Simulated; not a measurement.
**BNH3 (quartet): inputs that go wrong at distance B1–H4 along a hydrogen transfer = 1.461 Å**

1 input is run for BNH3 (quartet) as typed; the log has to tell whether the result can be used and what must change.

The runs use an electronic-structure code, Gaussian basis; the settings change from run to run.

**1. The system**

The geometry derives from fragments relaxed apart (PBE0/def2-TZVP) and kept rigid, so it is no stationary point. A hydrogen atom is moved between rigid fragments.

5 atoms, charge 0, spin multiplicity 4.

Atoms are counted from 1 here; the program's logs count them from 0.

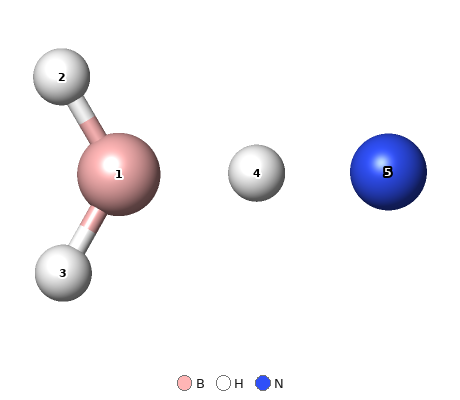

The structure; boron pink, hydrogen white, nitrogen blue; atoms are numbered from 1 in the order of the file.

**2. Attempt 1**

in.yaml

```yaml
crystal:
  periodic: [false, false, false]
  atoms:
    - {symbol: B, position_ang: [-1.447507, 0.000000, 0.000000]}
    - {symbol: H, position_ang: [-2.044241, 1.033571, 0.000000]}
    - {symbol: H, position_ang: [-2.044241, -1.033571, 0.000000]}
    - {symbol: H, position_ang: [0.013493, 0.000000, 0.000000]}
    - {symbol: N, position_ang: [1.410493, 0.000000, 0.000000]}
basis:
  gaussian: {orbitals: "6-31G*"}
magnetization: {spin_polarized: true, initial_magnetization: 11}
hamiltonian: {xc: hf}
output: {forces: true, orbitals: {seedname: orbitals}}
```

On the command line:

```
$ dft run in.yaml --threads 1 --pin off --events-out ev --progress --plain --max-ram 2393MiB
```

The log of the run:

```text
Functional definition: HF
  name "HF"
  cite "Fock, Z. Phys. 61, 126 (1930) doi:10.1007/BF01340294"
  parent pbe
  exchange = exact_x
  correlation = 0
370 factors; integrals over basis functions are off by at most 1.1e-3 eV
mean field evaluation 1: about -2148.5922 eV, gradient 1.7e1 eV
mean field evaluation 2: about -2148.6153 eV, gradient 1.7e1 eV
mean field evaluation 4: about -2150.6641 eV, gradient 9.7e-1 eV
mean field evaluation 8: about -2150.6818 eV, gradient 1.5e-4 eV
a density is far from that of the atoms, so the factors are made again for it
404 factors; integrals over basis functions are off by at most 6.3e-4 eV
mean field evaluation 16: about -2150.6822 eV, gradient 1.1e-5 eV
mean field -2150.68218065 eV, -79.0361123540 hartree, gradient 1.1e-5 eV, S^2 35.750010; 0 other end points of the search recorded, 0 dependent functions left out
the calculation of the forces begins
reference -2150.68218065 eV, -79.0361123540 hartree; 13, 2 occupied and 23, 34 virtual orbitals, 404 factors
Total energy: -2150.68218065 eV, -79.0361123540 hartree
Atom 0 at    -1.447507     0.000000     0.000000 Å, force     3.251201    -0.000000     0.000000 eV/Å
Atom 1 at    -2.044241     1.033571     0.000000 Å, force    -6.134537    10.660916    -0.000000 eV/Å
Atom 2 at    -2.044241    -1.033571     0.000000 Å, force    -6.134537   -10.660916    -0.000000 eV/Å
Atom 3 at     0.013493     0.000000     0.000000 Å, force    -3.676381    -0.000000    -0.000000 eV/Å
Atom 4 at     1.410493     0.000000     0.000000 Å, force    12.694254     0.000000     0.000000 eV/Å
Dipole moment:     2.762629    -0.000000     0.000000 e Å
```

Wall time 0.24 s (1 thread of Arm Neoverse V2, shared host).

**Diagnosis.** The run converged, which proves nothing about the input. Far too many unpaired electrons are asked for. Its energy belongs to the state of multiplicity 12, not to the quartet that was meant. To mend it, set initial_magnetization to that of the wanted state.

**3. Summary**

```tsv
attempt	level	ended	cause	time
1	HF/6-31G*	converged	far too many unpaired electrons are asked for	0.24 s
```

1 converged. The input that converges on a wrong geometry or spin is the dangerous one: no error points at it, so geometry and ⟨S²⟩ have to be checked.
